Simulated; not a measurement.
## The substitutional impurity Pt_Zn in ZnO (P6_3mc) at charge 0

One charge state (0) of a substitutional impurity in ZnO (P6_3mc), run in a cell of 72 host atoms with 1 Zn taken out and 1 Pt put in.

Method: plane-wave PAW DFT, r2SCAN; relaxation and single points of a defect supercell.

### Step 1. The structure

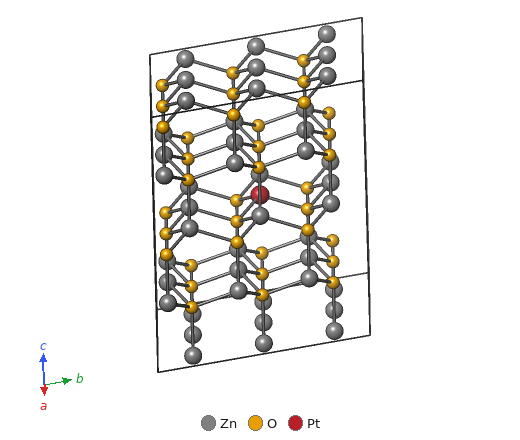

The starting structure, seen slightly off an axis (zinc grey, oxygen orange, platinum red). Some periodic images of atoms are drawn too.

The cell holds 72 atoms: 35 Zn, 36 O and 1 Pt. Its edges and angles: a = 9.705 Å, b = 9.705 Å, c = 10.424 Å, α = 90.0°, β = 90.0°, γ = 120.0°. It derives from ZnO (space group P6_3mc). Nearest the centre at fractional (0.444, 0.556, 0.500): Pt38 at 0.00 Å, O11 at 1.97 Å, O43 at 1.97 Å, O35 at 1.97 Å, O40 at 1.98 Å, Zn9 at 3.21 Å, Zn41 at 3.21 Å, Zn13 at 3.21 Å.

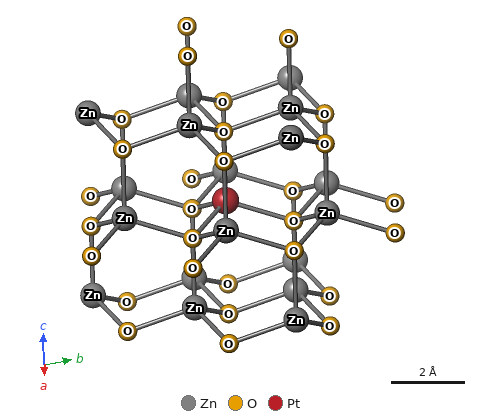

The atoms within 5 Å of the centre.

Screening for the image-charge correction: ε∞ = (5.30, 5.30, 5.34), ε0 = (10.07, 10.07, 10.93), from a response run on this crystal (DFPT, PBEsol) at that run's own cell.

The cell's shortest repeat is 9.7 Å.

The run is spin-polarised, with the moment locked to 2 μB.

### Step 2. Geometry, r2SCAN

Random displacements of about 0.05 Å break the site symmetry at the start, so that the relaxation can reach a distorted minimum if there is one. Forces are taken at one point at (¼, ¼, ¼). The moment is locked at 2 μB to get this spin state; other moments, where tried, are runs of their own.

File q0_M2.relax/input.yaml:

```yaml
crystal:
  lattice:
    - [9.70468648, 0.0, 0.0]
    - [-4.85234324, 8.40450503, 0.0]
    - [0.0, 0.0, 10.424417]
  atoms:
    - { symbol: Zn, position: [0.22222222, 0.11111111, 0.25020876] }
    - { symbol: Zn, position: [0.11111111, 0.22222222, 0.00020876] }
    - { symbol: O, position: [0.22222222, 0.11111111, 0.43994624] }
    - { symbol: O, position: [0.11111111, 0.22222222, 0.18994624] }
    - { symbol: Zn, position: [0.22222222, 0.11111111, 0.75020876] }
    - { symbol: Zn, position: [0.11111111, 0.22222222, 0.50020876] }
    - { symbol: O, position: [0.22222222, 0.11111111, 0.93994624] }
    - { symbol: O, position: [0.11111111, 0.22222222, 0.68994624] }
    - { symbol: Zn, position: [0.22222222, 0.44444444, 0.25020876] }
    - { symbol: Zn, position: [0.11111111, 0.55555556, 0.00020876] }
    - { symbol: O, position: [0.22222222, 0.44444444, 0.43994624] }
    - { symbol: O, position: [0.11111111, 0.55555556, 0.18994624] }
    - { symbol: Zn, position: [0.22222222, 0.44444444, 0.75020876] }
    - { symbol: Zn, position: [0.11111111, 0.55555556, 0.50020876] }
    - { symbol: O, position: [0.22222222, 0.44444444, 0.93994624] }
    - { symbol: O, position: [0.11111111, 0.55555556, 0.68994624] }
    - { symbol: Zn, position: [0.22222222, 0.77777778, 0.25020876] }
    - { symbol: Zn, position: [0.11111111, 0.88888889, 0.00020876] }
    - { symbol: O, position: [0.22222222, 0.77777778, 0.43994624] }
    - { symbol: O, position: [0.11111111, 0.88888889, 0.18994624] }
    - { symbol: Zn, position: [0.22222222, 0.77777778, 0.75020876] }
    - { symbol: Zn, position: [0.11111111, 0.88888889, 0.50020876] }
    - { symbol: O, position: [0.22222222, 0.77777778, 0.93994624] }
    - { symbol: O, position: [0.11111111, 0.88888889, 0.68994624] }
    - { symbol: Zn, position: [0.55555556, 0.11111111, 0.25020876] }
    - { symbol: Zn, position: [0.44444444, 0.22222222, 0.00020876] }
    - { symbol: O, position: [0.55555556, 0.11111111, 0.43994624] }
    - { symbol: O, position: [0.44444444, 0.22222222, 0.18994624] }
    - { symbol: Zn, position: [0.55555556, 0.11111111, 0.75020876] }
    - { symbol: Zn, position: [0.44444444, 0.22222222, 0.50020876] }
    - { symbol: O, position: [0.55555556, 0.11111111, 0.93994624] }
    - { symbol: O, position: [0.44444444, 0.22222222, 0.68994624] }
    - { symbol: Zn, position: [0.55555556, 0.44444444, 0.25020876] }
    - { symbol: Zn, position: [0.44444444, 0.55555556, 0.00020876] }
    - { symbol: O, position: [0.55555556, 0.44444444, 0.43994624] }
    - { symbol: O, position: [0.44444444, 0.55555556, 0.18994624] }
    - { symbol: Zn, position: [0.55555556, 0.44444444, 0.75020876] }
    - { symbol: Pt, position: [0.44444444, 0.55555556, 0.50020876] }
    - { symbol: O, position: [0.55555556, 0.44444444, 0.93994624] }
    - { symbol: O, position: [0.44444444, 0.55555556, 0.68994624] }
    - { symbol: Zn, position: [0.55555556, 0.77777778, 0.25020876] }
    - { symbol: Zn, position: [0.44444444, 0.88888889, 0.00020876] }
    - { symbol: O, position: [0.55555556, 0.77777778, 0.43994624] }
    - { symbol: O, position: [0.44444444, 0.88888889, 0.18994624] }
    - { symbol: Zn, position: [0.55555556, 0.77777778, 0.75020876] }
    - { symbol: Zn, position: [0.44444444, 0.88888889, 0.50020876] }
    - { symbol: O, position: [0.55555556, 0.77777778, 0.93994624] }
    - { symbol: O, position: [0.44444444, 0.88888889, 0.68994624] }
    - { symbol: Zn, position: [0.88888889, 0.11111111, 0.25020876] }
    - { symbol: Zn, position: [0.77777778, 0.22222222, 0.00020876] }
    - { symbol: O, position: [0.88888889, 0.11111111, 0.43994624] }
    - { symbol: O, position: [0.77777778, 0.22222222, 0.18994624] }
    - { symbol: Zn, position: [0.88888889, 0.11111111, 0.75020876] }
    - { symbol: Zn, position: [0.77777778, 0.22222222, 0.50020876] }
    - { symbol: O, position: [0.88888889, 0.11111111, 0.93994624] }
    - { symbol: O, position: [0.77777778, 0.22222222, 0.68994624] }
    - { symbol: Zn, position: [0.88888889, 0.44444444, 0.25020876] }
    - { symbol: Zn, position: [0.77777778, 0.55555556, 0.00020876] }
    - { symbol: O, position: [0.88888889, 0.44444444, 0.43994624] }
    - { symbol: O, position: [0.77777778, 0.55555556, 0.18994624] }
    - { symbol: Zn, position: [0.88888889, 0.44444444, 0.75020876] }
    - { symbol: Zn, position: [0.77777778, 0.55555556, 0.50020876] }
    - { symbol: O, position: [0.88888889, 0.44444444, 0.93994624] }
    - { symbol: O, position: [0.77777778, 0.55555556, 0.68994624] }
    - { symbol: Zn, position: [0.88888889, 0.77777778, 0.25020876] }
    - { symbol: Zn, position: [0.77777778, 0.88888889, 0.00020876] }
    - { symbol: O, position: [0.88888889, 0.77777778, 0.43994624] }
    - { symbol: O, position: [0.77777778, 0.88888889, 0.18994624] }
    - { symbol: Zn, position: [0.88888889, 0.77777778, 0.75020876] }
    - { symbol: Zn, position: [0.77777778, 0.88888889, 0.50020876] }
    - { symbol: O, position: [0.88888889, 0.77777778, 0.93994624] }
    - { symbol: O, position: [0.77777778, 0.88888889, 0.68994624] }
  host:
    repeats: [3, 3, 2]
    atoms:
      - { symbol: Zn, position: [0.66666667, 0.33333333, 0.50041752] }
      - { symbol: Zn, position: [0.33333333, 0.66666667, 0.00041752] }
      - { symbol: O, position: [0.66666667, 0.33333333, 0.87989248] }
      - { symbol: O, position: [0.33333333, 0.66666667, 0.37989248] }
basis:
  ecutwfc: 500
  xc_grid: 2
hamiltonian:
  xc: r2scan
  pseudopotentials: { kind: paw, paw: { folder: soft_1 } }
kpoints:
  mp_grid: { grid: [1, 1, 1], shift: [0.25, 0.25, 0.25] }
magnetization:
  spin_polarized: true
  initial_magnetization: 2
  spin_locking: { lock_magnetization: hard }
scf:
  occupations: { method: fixed }
  max_iter: 80
output:
  forces: true
  charged_corrections:
    epsilon: [5.3, 5.3, 5.34]
    static_epsilon: [10.07, 10.07, 10.93]
    defect_position: [0.444444, 0.555556, 0.500209]
relax:
  f_tol: 0.02
  max_steps: 80
  random_displacement: { amplitude: 0.05, seed: 2292 }
checkpoint:
  write: "../q0_M2.relax.run"
  compress: false
  write_wavefunctions: true
  write_every: 100000
```

Command:

```bash
$ dft run input.yaml --threads 4 --pin off --max-ram 15073MiB --backend cpu --events-out ev --progress --plain --runs-dir out
```

Numbers of over 12 decimals in the logs are rounded to 6 here.

Output:

```text
[... repeated set-up lines and file paths are left out, and long positions are rounded to six places ...]
Warning: This run holds its total moment fixed (magnetization.spin_locking.lock_magnetization: hard) and mixes its density by anderson or broyden (scf.mixing.algorithm, typed or taken by auto). [...]
Engine: dft, aarch64-unknown-linux-gnu
Pseudopotentials: kind: paw
Pseudopotential: Zn, paw, valence charge 12, recommended cutoff 500 eV (meta_gga), soft_1/Zn.paw
Pseudopotential: O, paw, valence charge 6, recommended cutoff 500 eV (meta_gga), soft_1/O.paw
Pseudopotential: Pt, paw, valence charge 18, recommended cutoff 500 eV (meta_gga), soft_1/Pt.paw
Functional definition: r2SCAN
  parameter k0 = 0.174
  parameter k1 = 0.065
  parameter a1 = 4.9479
  exchange = r2scan_x(k0 = k0, k1 = k1, a1 = a1)
  correlation = r2scan_c
Crystal: 72 atoms, lattice volume = 850.248 Å³
Basis set: ecut = 500 eV, 21561 PW (Γ), exchange–correlation on 144×144×160 points (8 copies of the dense FFT grid, shifted against one another)
Bands: 400, of which v1, the nominal top of the filled ones, is band 327 counted from 1 (326 counted from 0)
Symmetry: 1 space group operations
k-points: 1
Non-local potential: Zn, projectors of the file, l = 0: 2, l = 1: 2, l = 2: 3, l = 3: 1
Non-local potential: O, projectors of the file, l = 0: 2, l = 1: 2, l = 2: 1
Non-local potential: Pt, projectors of the file, l = 0: 3, l = 1: 2, l = 2: 2, l = 3: 1
PAW form: soft (Blöchl's): semilocal exchange-correlation on the pseudo side does not see the compensation charge
PAW frozen core: Zn, regenerated for the run's functional (the file was generated under x = pbe(κ = 0.804, μ = 0.219515), c = pbe(β = 0.066725))
PAW frozen core: O, regenerated for the run's functional (the file was generated under x = pbe(κ = 0.804, μ = 0.219515), c = pbe(β = 0.066725))
PAW frozen core: Pt, regenerated for the run's functional (the file was generated under x = pbe(κ = 0.804, μ = 0.219515), c = pbe(β = 0.066725))
PAW one-centre angular grid: Zn, 590 points (default); XC on 160 Gauss nodes
PAW one-centre angular grid: O, 302 points (default); XC on 160 Gauss nodes
PAW one-centre angular grid: Pt, 590 points (default); XC on 160 Gauss nodes
Initial density: superposition of atomic densities (chi_scale 0.1, normalization cell, long waves kept (reshape's long-wave potential 0.49 eV rms))
Starting moments: Σ|m| = 2 μB on 72 of 72 sites
Initial wavefunctions: pseudopotential atomic-orbital guess
Functional: x = r2scan, c = r2scan; τ floored in thin density (d = 2e-4 eV/Å³)
SCF iter   1: F=—  HF=-149457.456281 eV  |F-HF|=—  |Δ(HF+E_count)|=         —  Δρ=8.21e-2 (↑7.78e-2 ↓8.21e-2)  dr2=4.31e2  dr2_τ=3.35e0  dr2_m=6.01e-2  M=2.000 μB ∫|m|=2.003 μB  β_m=1.20  ethr=3.10e-3  ⟨swp⟩=5.0  Hψ=3576  notcnv=0  defer=138
preconditioner: auto → Resta (q_TF=auto, 2.612 Å⁻¹)  ε∞=5.7  [insulator: Δε(μ)=0.203 eV  Ē_g=14.903 eV  n_scr=242 (ndim 8)  ℏωp=32.4 eV  f_vac=0.000  ε∞_Penn≈5.7]
spin=Collinear: Resta preconditioning applied to the charge; magnetization (m = ρ↑ − ρ↓) channel mixes plain (no charge-response kernel on spin).
SCF iter   2: F=—  HF=-149429.022852 eV  |F-HF|=—  |Δ(HF+E_count)|=    2.84e1  Δρ=4.17e-2 (↑4.17e-2 ↓3.74e-2)  dr2=4.58e1  dr2_τ=5.00e0  dr2_m=3.98e-1  M=2.000 μB ∫|m|=2.107 μB  β_m=1.20  ethr=3.10e-3  ⟨swp⟩=3.5  Hψ=2116  notcnv=0  defer=142  κ⁻¹=1.0e0(r=1)
SCF iter   3: F=—  HF=-149424.942600 eV  |F-HF|=—  |Δ(HF+E_count)|=    4.08e0  Δρ=2.62e-2 (↑2.62e-2 ↓2.47e-2)  dr2=1.73e1  dr2_τ=1.32e-1  dr2_m=1.56e-1  M=2.000 μB ∫|m|=2.239 μB  β_m=1.20  ethr=3.10e-3  ⟨swp⟩=2.5  Hψ=1535  notcnv=0  defer=141  κ⁻¹=1.2e-2(r=2)
SCF iter   4: F=—  HF=-149422.608515 eV  |F-HF|=—  |Δ(HF+E_count)|=    2.33e0  Δρ=1.12e-2 (↑1.12e-2 ↓1.09e-2)  dr2=3.23e0  dr2_τ=2.53e-2  dr2_m=4.75e-2  M=2.000 μB ∫|m|=2.240 μB  β_m=1.20  ethr=2.64e-3  ⟨swp⟩=2.5  Hψ=1537  notcnv=0  defer=140  κ⁻¹=3.6e-3(r=3)
SCF iter   5: F=—  HF=-149422.628743 eV  |F-HF|=—  |Δ(HF+E_count)|=   2.02e-2  Δρ=6.00e-3 (↑5.64e-3 ↓6.00e-3)  dr2=1.15e0  dr2_τ=1.28e-2  dr2_m=1.52e-2  M=2.000 μB ∫|m|=2.438 μB  β_m=1.20  ethr=4.94e-4  ⟨swp⟩=2.0  Hψ=1533  notcnv=0  defer=141  κ⁻¹=9.3e-4(r=4)
SCF iter   6: F=—  HF=-149422.763054 eV  |F-HF|=—  |Δ(HF+E_count)|=   1.34e-1  Δρ=3.98e-3 (↑3.98e-3 ↓3.65e-3)  dr2=3.79e-1  dr2_τ=4.14e-3  dr2_m=5.85e-3  M=2.000 μB ∫|m|=2.517 μB  β_m=1.20  ethr=1.76e-4  ⟨swp⟩=2.5  Hψ=1328  notcnv=0  defer=142  κ⁻¹=2.2e-4(r=5)
SCF iter   7: F=—  HF=-149422.943155 eV  |F-HF|=—  |Δ(HF+E_count)|=   1.80e-1  Δρ=3.65e-3 (↑2.41e-3 ↓3.65e-3)  dr2=2.27e-1  dr2_τ=4.20e-3  dr2_m=1.48e-2  M=2.000 μB ∫|m|=2.249 μB  β_m=1.20  ethr=5.79e-5  ⟨swp⟩=2.5  Hψ=1535  notcnv=0  defer=142  κ⁻¹=4.8e-5(r=6)
SCF iter   8: F=—  HF=-149422.985621 eV  |F-HF|=—  |Δ(HF+E_count)|=   4.25e-2  Δρ=2.17e-3 (↑2.17e-3 ↓1.72e-3)  dr2=1.16e-1  dr2_τ=1.54e-3  dr2_m=2.69e-3  M=2.000 μB ∫|m|=2.194 μB  β_m=1.20  ethr=3.47e-5  ⟨swp⟩=3.0  Hψ=1329  notcnv=0  defer=142  κ⁻¹=3.5e-5(r=7)
SCF iter   9: F=—  HF=-149422.990500 eV  |F-HF|=—  |Δ(HF+E_count)|=   4.88e-3  Δρ=1.29e-3 (↑1.29e-3 ↓8.56e-4)  dr2=4.48e-2  dr2_τ=6.45e-4  dr2_m=9.67e-4  M=2.000 μB ∫|m|=2.204 μB  β_m=1.20  ethr=1.77e-5  ⟨swp⟩=2.0  Hψ=1210  notcnv=0  defer=142  κ⁻¹=1.1e-5(r=8)
[...]
relax step  10: F+E_penalty+E_count = -149425.31845467 eV  Δ(F+E_penalty+E_count) = -3.323e-2 eV  max|allowed force component| = 1.337e-1 eV/Å  Δτ_max = 0.0537 Å  (8 SCF iters, dr2 threshold 1.98e-5 eV, accepted)
relax step  11: F+E_penalty+E_count = -149425.32185997 eV  Δ(F+E_penalty+E_count) = -3.405e-3 eV  max|allowed force component| = 5.094e-2 eV/Å  Δτ_max = 0.0123 Å  (7 SCF iters, dr2 threshold 2.80e-6 eV, accepted)
relax step  12: F+E_penalty+E_count = -149425.32161445 eV  Δ(F+E_penalty+E_count) = +2.455e-4 eV  max|allowed force component| = 4.369e-2 eV/Å  Δτ_max = 0.0383 Å  (11 SCF iters, rejected (line search))
[...]
relax step  13: F+E_penalty+E_count = -149425.32245749 eV  Δ(F+E_penalty+E_count) = -5.975e-4 eV  max|allowed force component| = 6.994e-3 eV/Å  Δτ_max = 0.0117 Å  (10 SCF iters, accepted)
NSCF: frozen V_eff on 1 k-points
the band table was solved once a step of the walk had ended and its energy, with any forces and stress, was formed, with the checks that follow a solve (3057 applications of the Hamiltonian). They found nothing against the state; [...]
iter 1 solved again at ethr=9.63e-12 eV; its pass at ethr=3.10e-3 eV (dr2=6.30e-8 eV) is discarded
SCF iter   1: F=—  HF=-149425.322457 eV  |F-HF|=—  |Δ(HF+E_count)|=         —  Δρ=1.69e-6 (↑1.69e-6 ↓1.58e-6)  dr2=6.30e-8  dr2_τ=9.59e-10  dr2_m=5.50e-10  M=2.000 μB ∫|m|=2.179 μB  β_m=1.20  ethr=9.63e-12  ⟨swp⟩=1.0  Hψ=2218  notcnv=0
SCF iter   2: F=-149425.322458 eV  HF=-149425.322457 eV  |F-HF|=1.51e-8  |Δ(HF+E_count)|=   1.73e-8  Δρ=1.21e-6 (↑1.21e-6 ↓1.17e-6)  dr2=3.73e-8  dr2_τ=4.76e-10  dr2_m=7.73e-11  M=2.000 μB ∫|m|=2.179 μB  ethr=9.63e-12  ⟨swp⟩=3.0  Hψ=2116  notcnv=0
SCF 14 converged in 2 iterations: F = -149425.322458 eV  dr2 = 3.73e-8
NSCF: frozen V_eff on 1 k-points
the band table was solved once a step of the walk had ended and its energy, with any forces and stress, was formed, with the checks that follow a solve (2248 applications of the Hamiltonian). They found nothing against the state; [...]
SCF converged after 2 iterations
Stability not checked: this state was not tested for a lower state beside it, because the mixer in use, unlike msr1, does not test its closes by its own steps (another_mixer; see scf.mixing.algorithm and scf.lower_state_search)
Magnetization: 2.0000 μB (328.0000 up, 326.0000 down)
Absolute magnetization: 2.1859 μB (∫|ρ↑−ρ↓|, with the PAW one-centre terms)
Spin contamination: 0.0072 ħ² per cell (⟨S²⟩ above its minimum at these occupations)
Per-site moments (μB) at R_I (Å): [(0.00017562, 0.810756), (0.000194864, 0.808026), (0.00679325, 0.809013), [... 69 left out ...]
Free energy (F): -149425.322458 eV
Harris-Foulkes:  -149425.322457 eV  (|F-HF|=1.51e-8)
Internal energy: -149425.322458 eV  (E = F + TS)
E sigma→0 (E₀):  -149425.322458 eV
Fermi energy:    7.814895 (↑ 7.730999, ↓ 7.814895) eV
--- Per-component energies (eV) ---
  E_band       = 560.322415
  E_kinetic    = 11792.232564
  E_local      = -80036.295861  (includes V_loc(G=0)·N_el)
  E_nonlocal   = 31189.380522
  E_hartree    = 30181.295154
  E_xc         = -5195.044172
  E_vxc        = -5733.815591  (∫ρ·V_xc dr)
  E_paw        = -82595.847939  (= ΣΔE_a)
  E_vpaw       = -17354.021313  (= ΣTr[D̂ρ^β])
  E_aug_tail   = 0.012259  (compensation charges beyond the density's cutoff)
  E_vtau       = 340.240185  (kinetic-family band-sum trace: ∫τ·v_τ [+ j·A + Jᵃ·Aᵃ] dr)
  E_ewald      = -54753.281896
  E_core_change = -7.773088  (= ΣΔE_core)
  E_smearing   = -0.000000  (= −TS)
  E_closure    = -0.000000  (closes the sum)
  Σ components = -149425.322458   (vs F -149425.322458, Δ=0.00e0)
--- Forces (eV/Å), atoms counted from 1 ---
  atom   1  Zn    -0.00127907    -0.00027901     0.00080669
  atom   2  Zn    -0.00050784     0.00050013    -0.00173837
  [... 6 atoms left out ...]
  atom   9  Zn    -0.00019009    -0.00077690     0.00019984
  [... 1 atom left out ...]
  atom  11  O      0.00241233     0.00136572     0.00093302
  [... 1 atom left out ...]
  atom  13  Zn    -0.00107257    -0.00065189    -0.00050595
  [... 19 atoms left out ...]
  atom  33  Zn    -0.00124862     0.00013253    -0.00525156
  [... 1 atom left out ...]
  atom  35  O      0.00443219    -0.00277400    -0.00041601
  [... 2 atoms left out ...]
  atom  38  Pt    -0.00699949     0.00410096     0.00201171
  [... 1 atom left out ...]
  atom  40  O      0.00215797    -0.00268000    -0.00572212
  atom  41  Zn    -0.00022081     0.00065118     0.00132636
  [... 1 atom left out ...]
  atom  43  O     -0.00071273    -0.00353020     0.00277930
  [... 1 atom left out ...]
  atom  45  Zn    -0.00089754     0.00014630    -0.00212220
  [... 27 atoms left out ...]
  max |Σ_I F_I| component: 1.80e-3 eV/Å
--- Band table (eV) ---
  k-point 0 ↑: bands = ["-92.4347", "-46.2076", "-46.0910", "-45.9843", [... 392 left out ...] "17.9856", "18.0430", "18.0676", "18.1208"]
  k-point 0 ↓: bands = ["-91.6371", "-45.2312", "-45.0464", "-45.0300", [... 392 left out ...] "17.9989", "18.0476", "18.0782", "18.1409"]
--- Relaxed structure (13 steps of the walk, 12 accepted, 0 SCFs on fresh bases) ---
  F+E_penalty+E_count = -149425.32245749 eV   max|allowed force component| = 6.994e-3 eV/Å
  atoms:
    - { symbol: Zn, position: [0.223459, 0.110719, 0.249513] }
    - { symbol: Zn, position: [0.109447, 0.222493, 0.003295] }
    [... 6 atoms left out ...]
    - { symbol: Zn, position: [0.227952, 0.446201, 0.253308] }
    [... 1 atom left out ...]
    - { symbol: O, position: [0.227274, 0.445551, 0.442866] }
    [... 1 atom left out ...]
    - { symbol: Zn, position: [0.207061, 0.442435, 0.755069] }
    [... 19 atoms left out ...]
    - { symbol: Zn, position: [0.558371, 0.441983, 0.227794] }
    [... 1 atom left out ...]
    - { symbol: O, position: [0.573414, 0.426749, 0.412131] }
    [... 2 atoms left out ...]
    - { symbol: Pt, position: [0.472482, 0.528117, 0.521911] }
    [... 1 atom left out ...]
    - { symbol: O, position: [0.430849, 0.569798, 0.711880] }
    - { symbol: Zn, position: [0.554134, 0.772374, 0.253272] }
    [... 1 atom left out ...]
    - { symbol: O, position: [0.554769, 0.773154, 0.442842] }
    [... 1 atom left out ...]
    - { symbol: Zn, position: [0.558042, 0.793525, 0.755153] }
    [... 27 atoms left out ...]
```

The job ended after 19 min (4 threads of Arm Neoverse V1, shared host; peak memory 5.1 GiB; 74 min of CPU time).

[end of part 1 of 2]

[Logs are printed without paths, hosts, clocks, repeated set-up lines and the standing remarks that a program may print on its own settings, such as how far it seeks lower states.]

[Hosts, paths, dates, database ids (printed as entryN), source tags and the programs' standing remarks are cut or masked in the printed files.]

[A defect's name tells the site on which it was built; relaxed atoms can leave that site.]

[For some hosts the program warned that the k-mesh of the response run may be too coarse for force constants and the static dielectric constant; such warnings are not shown here.]
